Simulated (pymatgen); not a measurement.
# Reading strain from powder lines: ScF₃

ScF₃, hexagonal, space group P6/mmm (No. 191), a = 7.816 Å and c = 4.011 Å. Kinematic patterns for Cu Kα radiation (1.5418 Å), computed for this cell and for copies with all axes scaled by +1.0 % and +2.0 %.

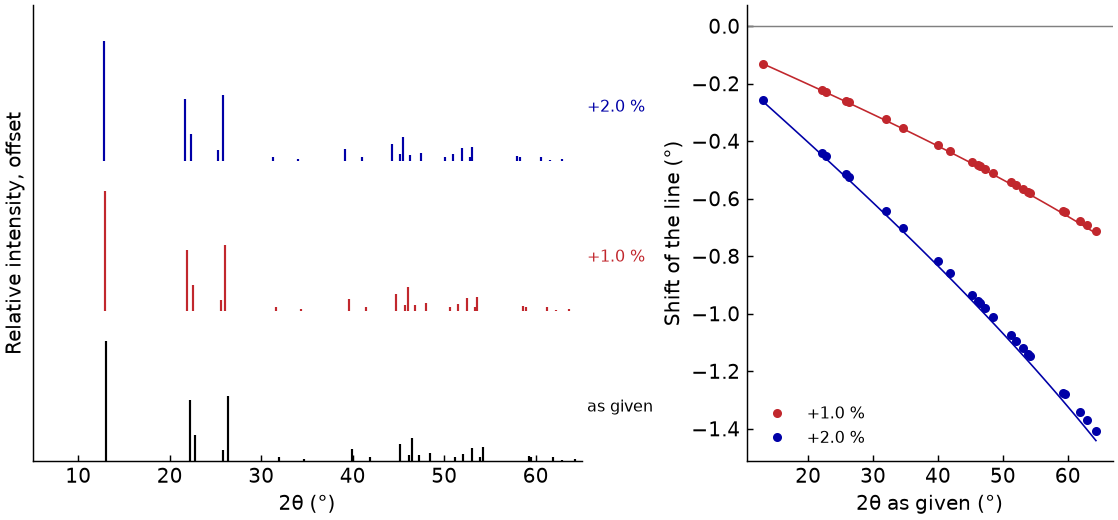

When every axis grows by 2.0 %, (100) at 13.08° moves by −0.26° and (321) at 64.33° by −1.41°. Differentiating Bragg's law gives Δ(2θ) = −2 tan θ · Δd/d (the curves on the right), so the same strain shifts lines at high angles most. That's why lattice constants are best taken from them.

Run times and hardware (pymatgen, X-ray powder pattern, ScF3): 3 runs, 1.6 to 1.7 s each, on 1 thread of Arm Neoverse V1, shared host.
